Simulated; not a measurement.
**Sharvin conductance of Pt (Fm-3m)**

Wanted: the ballistic conductance of Pt (Fm-3m) along low-index directions, as a figure of merit for narrow wires.

Calculated with an electronic-structure code; plane-wave DFT, r2SCAN, PAW files; ballistic transport by layer matching (Landauer), zero bias.

### 1. The structure

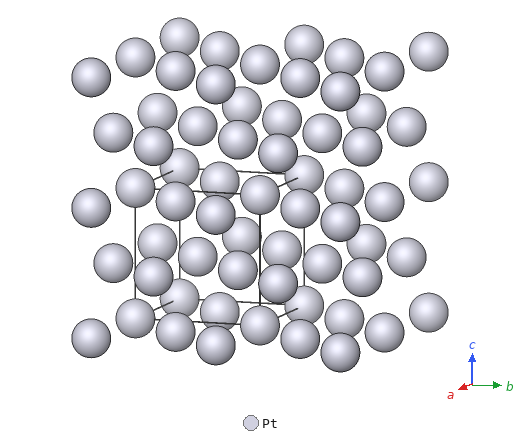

The cell as given, slightly off an axis (platinum light grey). 2×2×2 cells are drawn. This picture shows the conventional cell, with its axes. Some periodic images of atoms are drawn too.

### 2. Ground state

A single point of the primitive cell comes first: the pressure and the density of states show where the cell and the Fermi level stand, and the states by energy give velocity sums over the whole Fermi surface.

Input file input.yaml:

```yaml
crystal:
  lattice:
    - [0.0, 1.9609, 1.9609]
    - [1.9609, 0.0, 1.9609]
    - [1.9609, 1.9609, 0.0]
  atoms:
    - { symbol: Pt, position: [0.0, 0.0, 0.0] }
hamiltonian:
  xc: r2scan
scf:
  occupations: { method: methfessel_paxton, width: 0.1 }
kpoints:
  mp_grid: { grid: [18, 18, 18] }
output:
  states_by_energy: { minimum_broadening: 0.025 }
  dos: { projected: false, e_range: [-8, 6], de: 0.05 }
  forces: true
  stress: true
```

Started as:

```console
dft run input.yaml --threads 2 --pin off --max-ram 4096MiB --backend cpu --events-out ev --progress --plain --runs-dir out
```

Numbers of over 12 decimals in the logs are rounded to 6 here.

Log:

```text
Engine: dft, aarch64-unknown-linux-gnu
Pseudopotentials: kind: paw
Pseudopotential: Pt, paw, valence charge 18, recommended cutoff 500 eV (meta_gga), Pt.paw
Functional definition: r2SCAN
  parameter k0 = 0.174
  parameter k1 = 0.065
  parameter a1 = 4.9479
  exchange = r2scan_x(k0 = k0, k1 = k1, a1 = a1)
  correlation = r2scan_c
Crystal: 1 atoms, lattice volume = 15.080 Å³
Basis set: ecut = 500 eV, 387 PW (Γ), exchange–correlation on 96×96×96 points (64 copies of the dense FFT grid, shifted against one another)
Bands: 13, of which v1, the nominal top of the filled ones, is band 9 counted from 1 (8 counted from 0)
Symmetry: 48 space group operations
Space group: Fm-3m (ITA 225), of the structure as read, at distance tolerance 2.5e-5 Å
k-points: 195 of 5832
Non-local potential: Pt, projectors of the file, l = 0: 3, l = 1: 2, l = 2: 2, l = 3: 1
PAW form: soft (Blöchl's): semilocal exchange-correlation on the pseudo side does not see the compensation charge
PAW frozen core: Pt, regenerated for the run's functional (the file was generated under x = pbe(κ = 0.804, μ = 0.219515), c = pbe(β = 0.066725))
PAW one-centre angular grid: Pt, 590 points (default); XC on 160 Gauss nodes
Initial density: superposition of atomic densities (neutral atoms: chi_scale 0, normalization atom), corrected by the library's trained network
Initial wavefunctions: pseudopotential atomic-orbital guess
Functional: x = r2scan, c = r2scan; τ floored in thin density (d = 2e-4 eV/Å³)
SCF iter   1: F=—  HF=-12536.775523 eV  |F-HF|=—  |Δ(HF+E_count)|=         —  Δρ=1.37e-2  dr2=2.14e-2  dr2_τ=1.16e-2  ethr=1.77e-3  ⟨swp⟩=5.0  Hψ=13829  notcnv=0
preconditioner: auto → none  [metal: Δε(μ)=0.006 eV  Ē_g=14.901 eV  σ=0.100 eV  W_gap=0.05  n_scr=8 (ndim 8)  ℏωp=30.2 eV  f_vac=0.000  D(μ)=2.10/eV (n_scr^D=26)  sad-step TF]
SCF iter   2: F=—  HF=-12536.780032 eV  |F-HF|=—  |Δ(HF+E_count)|=   4.51e-3  S|Δr|=    0.00e0  Δρ=6.50e-3  dr2=4.06e-3  dr2_τ=6.44e-4  ethr=1.19e-4  ⟨swp⟩=2.0  Hψ=4517  notcnv=0
SCF iter   3: F=—  HF=-12536.780412 eV  |F-HF|=—  |Δ(HF+E_count)|=   3.80e-4  S|Δr|=    0.00e0  Δρ=1.17e-3  dr2=1.23e-4  dr2_τ=8.07e-6  ethr=2.26e-5  ⟨swp⟩=2.1  Hψ=3340  notcnv=0
SCF iter   4: F=—  HF=-12536.780464 eV  |F-HF|=—  |Δ(HF+E_count)|=   5.15e-5  S|Δr|=    0.00e0  Δρ=2.13e-4  dr2=5.49e-6  dr2_τ=6.17e-7  ethr=6.81e-7  ⟨swp⟩=2.0  Hψ=3492  notcnv=0
SCF iter   5: F=—  HF=-12536.780466 eV  |F-HF|=—  |Δ(HF+E_count)|=   1.86e-6  S|Δr|=    0.00e0  Δρ=3.97e-5  dr2=1.17e-7  dr2_τ=1.40e-8  ethr=3.05e-8  ⟨swp⟩=2.8  Hψ=4308  notcnv=0
SCF iter   6: F=-12536.780466 eV  HF=-12536.780466 eV  |F-HF|=1.06e-8  |Δ(HF+E_count)|=   9.43e-8  S|Δr|=    0.00e0  Δρ=1.93e-5  dr2=2.88e-8  dr2_τ=2.37e-9  ethr=5.56e-10  ⟨swp⟩=4.7  Hψ=9687  notcnv=0
SCF 1 converged in 6 iterations: F = -12536.780466 eV  dr2 = 2.88e-8
  greatest PAW one-centre occupation: 1.000 electrons in one spin orbital (limit 2), on the Pt atom at site 0 (counted from 0), in its partial waves of l = 0
NSCF: frozen V_eff on 8 k-points
SCF converged after 6 iterations
Stability not checked: this state was not tested for a lower state beside it, because cold or Methfessel-Paxton smearing, or corrected tetrahedra, fill the levels in a way that the test cannot read (fill_not_monotonic; see scf.lower_state_search)
Free energy (F): -12536.780466 eV
Harris-Foulkes:  -12536.780466 eV  (|F-HF|=1.06e-8)
Internal energy: -12536.779897 eV  (E = F + TS)
E sigma→0 (E₀):  -12536.780324 eV
Entropy (-TS):   -0.000568 eV (-0.568 meV/atom)
Fermi energy:    23.140726 eV
--- Per-component energies (eV) ---
  E_band       = -147.073030
  E_kinetic    = 638.427598
  E_local      = -1465.614475  (includes V_loc(G=0)·N_el)
  E_nonlocal   = 202.017774
  E_hartree    = 546.092693
  E_xc         = -250.418294
  E_vxc        = -337.969622  (∫ρ·V_xc dr)
  E_paw        = -9479.912495  (= ΣΔE_a)
  E_vpaw       = -297.706982  (= ΣTr[D̂ρ^β])
  E_aug_tail   = 0.000141  (compensation charges beyond the density's cutoff)
  E_vtau       = 21.581359  (kinetic-family band-sum trace: ∫τ·v_τ [+ j·A + Jᵃ·Aᵃ] dr)
  E_ewald      = -2727.141345
  E_core_change = -0.231494  (= ΣΔE_core)
  E_smearing   = -0.000568  (= −TS)
  E_closure    = -0.000000  (closes the sum)
  Σ components = -12536.780466   (vs F -12536.780466, Δ=0.00e0)
--- Forces (eV/Å), atoms counted from 1 ---
  atom   1  Pt    -0.00000000    -0.00000000    -0.00000000
  max |Σ_I F_I| component: 6.98e-32 eV/Å
--- Stress (GPa, compression-positive) ---
        3.881140       0.000000      -0.000000
       -0.000000       3.881140       0.000000
       -0.000000      -0.000000       3.881140
  P = ⅓ Tr σ = 3.8811 GPa (38.811 kbar)
--- Band table (eV; the first three rows and the last of 195) ---
  k-point 0: bands = [... 5 lower, 19.2113, 19.2113, 19.2113, 21.3774, 21.3774, 38.4795, 43.6428, 43.6428]
  k-point 1: bands = [... 5 lower, 19.1536, 19.2632, 19.2632, 21.3488, 21.3488, 38.6788, 42.9856, 43.8380]
  k-point 2: bands = [... 5 lower, 19.0061, 19.3987, 19.3987, 21.2886, 21.2886, 39.2207, 41.5751, 44.4058]
  k-point 194: bands = [... 5 lower, 17.9843, 18.9195, 21.1072, 23.6632, 30.7299, 31.1076, 32.5499, 35.8337]
```

The job ended after 5.2 min (2 threads of Arm Neoverse N1, shared host; peak memory 0.99 GiB; 7.2 min of CPU time).

This step gave:

```
free energy             : -12536.7805 eV
energy at zero smearing : -12536.7803 eV
Fermi energy            : 23.14 eV
pressure                : 3.881 GPa
```

The density of states has structure finer than the step of the table below, so its rows give means over 1 eV, whole bins alone (the curve runs from -8 to 6 eV). Peaks (eV: height): -6.5: 1.49, -3.5: 2.67, -3.0: 1.43, -2.0: 1.75, -0.1: 2.08.

Cut short of the highest computed levels, where the bands run out. Density of states against energy, zero at the Fermi level; means over each step:

```csv
energy (eV),density of states (states/eV a cell)
-7,0.927
-6,1.23
-5,1.20
-4,1.79
-3,1.30
-2,1.34
-1,1.09
0,1.38
1,0.262
2,0.262
3,0.258
4,0.240
5,0.216
```

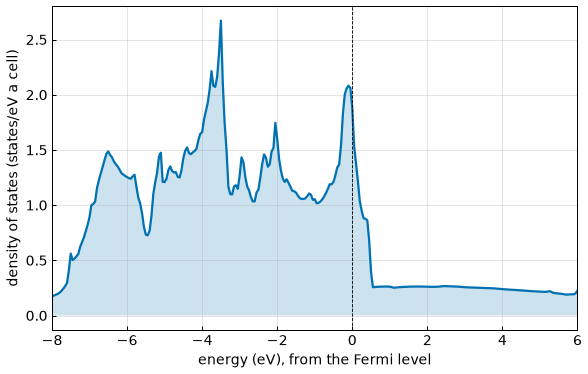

Density of states against energy.

The pressure of 3.9 GPa shows that this functional would expand the cell, by an amount that the stiffness sets; the lattice is kept as given.

### 3. Current along the normal of (100)

System of this step: Pt. The structure is cubic, space group Fm-3m (No. 225). Conventional cell: a = 3.922 Å, b = 3.922 Å, c = 3.922 Å, α = 90.00°, β = 90.00°, γ = 90.00°. Nearest to Pt lie 12 Pt at 2.77 Å. built on the (1 0 0) plane.

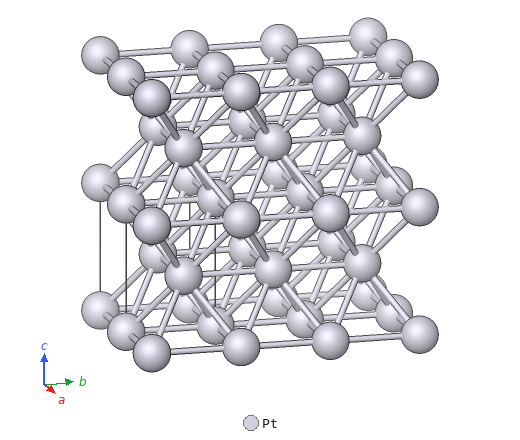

The cell of this step (platinum light grey). 2×3×2 cells are drawn. Some periodic images of atoms are drawn too.

Input file input.yaml:

```yaml
crystal:
  lattice:
    - [2.7731313745, 0.0, 0.0]
    - [0.0, 2.7731313745, 0.0]
    - [0.0, 0.0, 3.9218]
  atoms:
    - { symbol: Pt, position: [0.0, 0.0, 0.0] }
    - { symbol: Pt, position: [0.5, 0.5, 0.5] }
hamiltonian:
  xc: r2scan
scf:
  occupations: { method: methfessel_paxton, width: 0.1 }
kpoints:
  mp_grid: { grid: [14, 14, 10] }
output:
  transmission:
    leads: [[0, 0]]
    kmesh: [30, 30]
    e_range: [-0.27, 0.27]
    de: 0.036
```

Log:

```text
[...]
Crystal: 2 atoms, lattice volume = 30.160 Å³
Basis set: ecut = 500 eV, 775 PW (Γ), exchange–correlation on 96×96×120 points (64 copies of the dense FFT grid, shifted against one another)
Bands: 22, of which v1, the nominal top of the filled ones, is band 18 counted from 1 (17 counted from 0)
Symmetry: 32 space group operations
[...]
k-points: 216 of 1960
[...]
SCF iter   1: F=—  HF=-25073.564875 eV  |F-HF|=—  |Δ(HF+E_count)|=         —  Δρ=1.35e-2  dr2=4.09e-2  dr2_τ=2.33e-2  ethr=1.77e-3  ⟨swp⟩=5.1  Hψ=19540  notcnv=0
[...]
SCF iter   7: F=-25073.575866 eV  HF=-25073.575866 eV  |F-HF|=4.71e-9  |Δ(HF+E_count)|=   5.26e-8  S|Δr|=    0.00e0  Δρ=8.67e-6  dr2=1.80e-8  dr2_τ=5.70e-10  ethr=2.78e-10  ⟨swp⟩=2.5  Hψ=10904  notcnv=0
SCF 1 converged in 7 iterations: F = -25073.575866 eV  dr2 = 1.80e-8
[...]
transmission: 84 of 816 steps passed
transmission: 168 of 816 steps passed
[...]
transmission: 816 of 816 steps passed
SCF converged after 7 iterations
[...]
Free energy (F): -25073.575866 eV
[...]
Internal energy: -25073.577073 eV  (E = F + TS)
E sigma→0 (E₀):  -25073.576168 eV
Entropy (-TS):   0.001206 eV (0.603 meV/atom)
Fermi energy:    23.117550 eV
[...]
--- Band table (eV; the first three rows and the last of 216) ---
  k-point 0: bands = [... 14 lower, 21.3742, 21.3762, 23.0722, 23.6582, 23.6582, 25.1012, 32.5148, 35.1502]
  k-point 1: bands = [... 14 lower, 21.2743, 21.4112, 23.0253, 23.4737, 23.4737, 24.3917, 33.4355, 35.4835]
  k-point 2: bands = [... 14 lower, 20.9890, 21.5199, 22.8908, 22.9122, 22.9840, 22.9840, 35.5603, 36.4126]
  k-point 215: bands = [... 14 lower, 21.0204, 21.0204, 23.6601, 23.6601, 30.6967, 30.6967, 31.8551, 31.8551]
--- Transmission ---
  basis      : 81 plane waves across, 6 finite elements along
  points     : 136, standing for a mesh of 30 x 30
  filling    : by the input's occupations and mesh, since the crystals that have channels conduct as metals do. If one of these is a semiconductor, that mesh has misplaced its level
  energies   : 16 from -0.270000 to 0.270000 eV about the Fermi level, 0.036000 eV apart; the leads are filled to 0.000000 eV, and channels, transmission and decay are at 0.018000 eV
  crystal 0  : Pt2, at the sites [0, 0], period 3.9218 Å: whole cells are its period
    offset         : up to 0.0000 Å between an atom of the period and one for which it stands
    filled         : 5.8 meV under the level at which it is neutral
    channels       : 2.054444e0 a spin
    conductance    : 2.0856e15 S/m² at 300 K; may be off by some 0.0 % by where its bands' edges are placed, 3.3 % from the k-mesh, 0.8 % from the distance to neutral
    slowest decay  : 0.0191 /Å at (0.4333, 0.4000)
```

The job ended after 3.5 min (2 threads; peak memory 0.44 GiB).

Numbers from this step:

| Property | Result |
| --- | --- |
| free energy | -25073.5759 eV |
| energy at zero smearing | -25073.5762 eV |
| Fermi energy | 23.12 eV |
| cell area | 7.690 Å² |
| ballistic conductance of the lead | 2.09e15 S/m² |
| estimated errors of the lead's conductance | 0, 3.3, 0.8 % (band edges, k-mesh, distance from neutral) |
| lead conductance per cell | 2.070 G₀ |

Per spin. Table of open channels, zone mean, lead by energy, zero at the Fermi level:

```csv
energy (eV),"open channels, zone mean, lead"
-0.270,2.36
-0.234,2.36
-0.198,2.42
-0.162,2.42
-0.126,2.43
-0.090,2.32
-0.054,2.15
-0.018,2.13
0.018,2.05
0.054,1.89
0.090,1.73
0.126,1.57
0.162,1.49
0.198,1.41
0.234,1.34
0.270,1.26
```

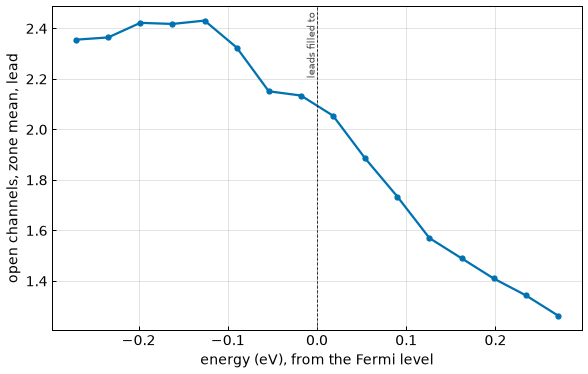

Open channels, zone mean, lead against energy.

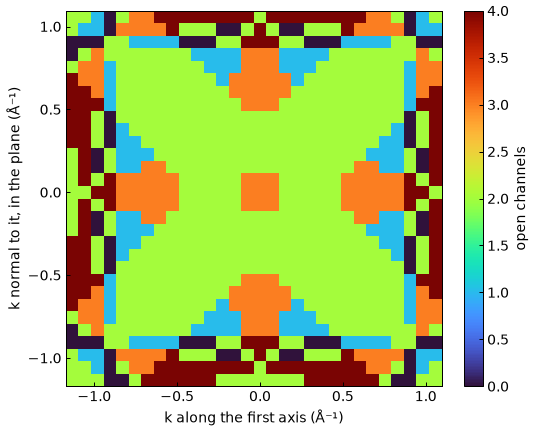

Open channels over k1 and k2. At -0.0180 eV from the Fermi level (the log's summary may quote the solved energy on the other side of it).

K parallel (0, 0); listed up to 1.5 Å⁻¹. Im kz of the slowest decaying states against energy, zero at the Fermi level:

```csv
energy (eV),decay 1 (Å⁻¹),decay 2 (Å⁻¹),decay 3 (Å⁻¹)
-0.270,0.554,0.757,-
-0.234,0.560,0.759,-
-0.198,0.566,0.761,-
-0.162,0.572,0.763,-
-0.126,0.577,0.765,-
-0.090,0.583,0.767,-
-0.054,0.588,0.769,-
-0.018,0.121,0.594,0.770
0.018,0.184,0.599,0.772
0.054,0.229,0.604,0.774
0.090,0.266,0.609,0.775
0.126,0.298,0.614,0.777
0.162,0.326,0.619,0.779
0.198,0.352,0.624,0.780
0.234,0.376,0.629,0.782
0.270,0.398,0.634,0.783
```

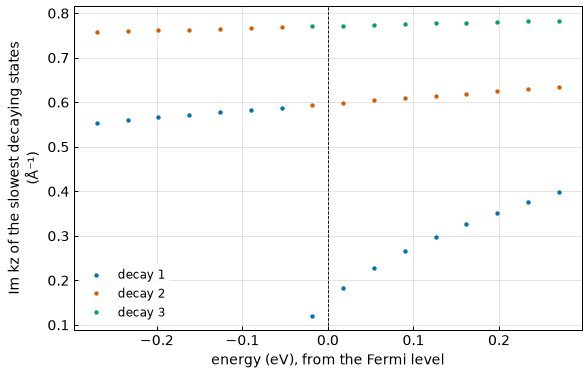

Im kz of the slowest decaying states against energy.

The program's largest error estimate for it is 3.3 %, from the k-mesh.

By hand: G/A = G0 N/A = 7.748×10⁻⁵ S × 2.070 / 7.690×10⁻²⁰ m² = 2.09×10¹⁵ S/m², with N the thermal mean of the channels per spin.

### 4. Current along the normal of (110)

The cell is set up so that its first two vectors span the (110) plane. A perfect crystal passes every channel, so the count of right-moving states at the Fermi level is the result.

This run holds the same structure in another cell (b 2.773 → 3.922 Å, c 3.922 → 2.773 Å).

Input file input.yaml:

```yaml
crystal:
  lattice:
    - [2.7731313745, 0.0, 0.0]
    - [0.0, 3.9218, 0.0]
    - [0.0, 0.0, 2.7731313745]
  atoms:
    - { symbol: Pt, position: [0.0, 0.0, 0.0] }
    - { symbol: Pt, position: [0.5, 0.5, 0.5] }
hamiltonian:
  xc: r2scan
scf:
  occupations: { method: methfessel_paxton, width: 0.1 }
kpoints:
  mp_grid: { grid: [14, 10, 14] }
output:
  transmission:
    leads: [[0, 0]]
    kmesh: [30, 22]
    e_range: [-0.27, 0.27]
    de: 0.036
```

Log:

```text
[...]
Crystal: 2 atoms, lattice volume = 30.160 Å³
Basis set: ecut = 500 eV, 775 PW (Γ), exchange–correlation on 96×120×96 points (64 copies of the dense FFT grid, shifted against one another)
Bands: 22, of which v1, the nominal top of the filled ones, is band 18 counted from 1 (17 counted from 0)
Symmetry: 32 space group operations
[...]
k-points: 216 of 1960
[...]
SCF iter   1: F=—  HF=-25073.564868 eV  |F-HF|=—  |Δ(HF+E_count)|=         —  Δρ=1.35e-2  dr2=4.09e-2  dr2_τ=2.33e-2  ethr=1.77e-3  ⟨swp⟩=5.1  Hψ=19551  notcnv=0
[...]
SCF iter   7: F=-25073.575866 eV  HF=-25073.575866 eV  |F-HF|=4.79e-9  |Δ(HF+E_count)|=   5.28e-8  S|Δr|=    0.00e0  Δρ=8.64e-6  dr2=1.79e-8  dr2_τ=5.65e-10  ethr=2.78e-10  ⟨swp⟩=2.5  Hψ=10946  notcnv=0
SCF 1 converged in 7 iterations: F = -25073.575866 eV  dr2 = 1.79e-8
[...]
transmission: 80 of 768 steps passed
transmission: 156 of 768 steps passed
[...]
transmission: 768 of 768 steps passed
SCF converged after 7 iterations
[...]
Free energy (F): -25073.575866 eV
[...]
Internal energy: -25073.577073 eV  (E = F + TS)
E sigma→0 (E₀):  -25073.576168 eV
Entropy (-TS):   0.001206 eV (0.603 meV/atom)
Fermi energy:    23.117549 eV
[...]
--- Band table (eV; the first three rows and the last of 216) ---
  k-point 0: bands = [... 14 lower, 21.3742, 21.3762, 23.0722, 23.6582, 23.6582, 25.1012, 32.5148, 35.1502]
  k-point 1: bands = [... 14 lower, 21.3062, 21.3806, 22.8286, 22.9193, 23.5990, 26.0674, 32.1678, 34.9446]
  k-point 2: bands = [... 14 lower, 21.1228, 21.4258, 21.6820, 22.5168, 23.4246, 27.6226, 31.2176, 34.5098]
  k-point 215: bands = [... 14 lower, 21.0204, 21.0204, 23.6601, 23.6601, 30.6967, 30.6967, 31.8551, 31.8551]
--- Transmission ---
  basis      : 117 plane waves across, 4 finite elements along
  points     : 192, standing for a mesh of 30 x 22
[...]
crystal 0  : Pt2, at the sites [0, 0], period 2.7731 Å: whole cells are its period
[...]
filled         : 4.3 meV under the level at which it is neutral
    channels       : 2.877273e0 a spin
[...]
slowest decay  : 0.0296 /Å at (0.3333, 0.5000)
```

The job ended after 11 min (2 threads; peak memory 0.44 GiB; 20 min of CPU time).

This step gave:

* cell area: 10.88 Å²
* ballistic conductance of the lead: 2.07e15 S/m²
* estimated errors of the lead's conductance: 0, 2.9, 0.6 % (band edges, k-mesh, distance from neutral)
* lead conductance per cell: 2.906 G₀

Per spin. Open channels, zone mean, lead against energy, zero at the Fermi level:

```csv
energy (eV),"open channels, zone mean, lead"
-0.270,3.27
-0.234,3.29
-0.198,3.29
-0.162,3.3
-0.126,3.25
-0.090,3.16
-0.054,3.08
-0.018,3.03
0.018,2.88
0.054,2.59
0.090,2.47
0.126,2.28
0.162,2.19
0.198,2.06
0.234,1.93
0.270,1.86
```

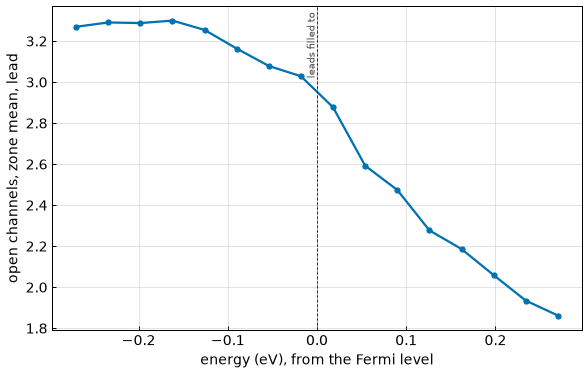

Open channels, zone mean, lead, plotted against energy.

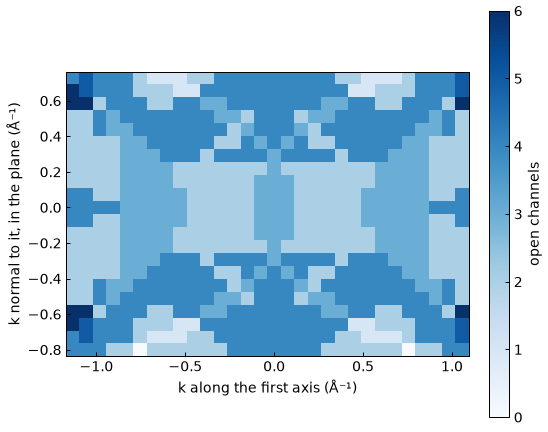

Open channels over k1 and k2. At -0.0180 eV from the Fermi level (the log's summary may quote the solved energy on the other side of it).

K parallel (0, 0); listed up to 1.5 Å⁻¹. Im kz of the slowest decaying states against energy, zero at the Fermi level:

```csv
energy (eV),decay 1 (Å⁻¹),decay 2 (Å⁻¹),decay 3 (Å⁻¹),decay 4 (Å⁻¹)
-0.270,0.502,0.604,0.752,1.14
-0.234,0.502,0.609,0.754,1.14
-0.198,0.503,0.614,0.755,1.14
-0.162,0.503,0.619,0.756,1.14
-0.126,0.503,0.623,0.758,1.15
-0.090,0.504,0.628,0.759,1.15
-0.054,0.504,0.632,0.761,1.15
-0.018,0.0671,0.504,0.637,0.762
0.018,0.102,0.505,0.641,0.763
0.054,0.127,0.505,0.645,0.765
0.090,0.147,0.505,0.649,0.766
0.126,0.165,0.505,0.653,0.767
0.162,0.181,0.506,0.657,0.768
0.198,0.195,0.506,0.661,0.770
0.234,0.208,0.506,0.664,0.771
0.270,0.221,0.506,0.668,0.772
```

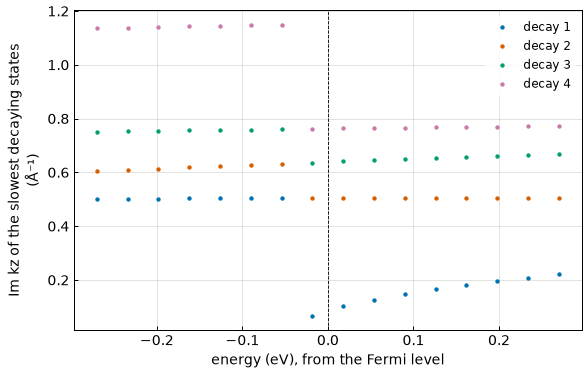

Im kz of the slowest decaying states against energy.

The ballistic conductance of the lead is 2.1e15 S/m², 0.74 % under the 2.1e15 S/m² of the last finished run, within the error estimates, leads' steps apart, of 3.3 and 2.9 %.

(Part 1 of 2 ends here.)

[Logs are printed without paths, hosts, clocks, repeated set-up lines and the standing remarks that a program may print on its own settings, such as how far it seeks lower states.]

[Hosts, paths, dates, database ids (printed as entryN), source tags and the programs' standing remarks are cut or masked in the printed files.]
